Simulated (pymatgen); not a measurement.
# Simulated X-ray powder pattern of MgSiP₂

MgSiP₂ is tetragonal, space group I4̄2d (No. 122). What is shown is a simulation from the crystal structure: X-rays of 1.39222 Å, from 5° to 50°, kinematic theory, the atoms at rest. Lines under 1 % of the strongest are left out.

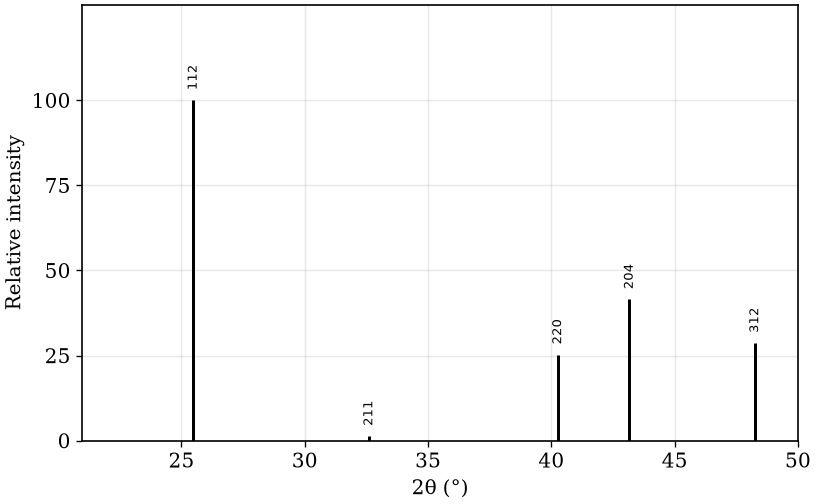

## Questions

1. What d belongs to the highest line, at 2θ = 25.48°?
2. Where would the line at 48.25° stand with Cu Kα radiation (1.54184 Å)?
3. (220) stands at 40.26° and (112) at 25.48°. What are a and c of this tetragonal cell?

## Answers

1. d = λ / (2 sin θ) = 1.3922 / (2 × sin 12.740°) = 3.157 Å; the planes are (112).
2. The spacing stays at 1.703 Å, so sin θ = 1.54184 / (2 × 1.703) = 0.4527 and 2θ = 53.8°.
3. (220) gives a = d√(h² + k²) = 2.023 × 2.828 = 5.72 Å. With it (112), at d = 3.157 Å, leaves l²/c² = 1/d² − (h² + k²)/a² = 0.0393 Å⁻², so c = 10.09 Å.

Run time: 1.3 s on 1 thread of Arm Neoverse V2, shared host (pymatgen, X-ray powder pattern, MgSiP2).
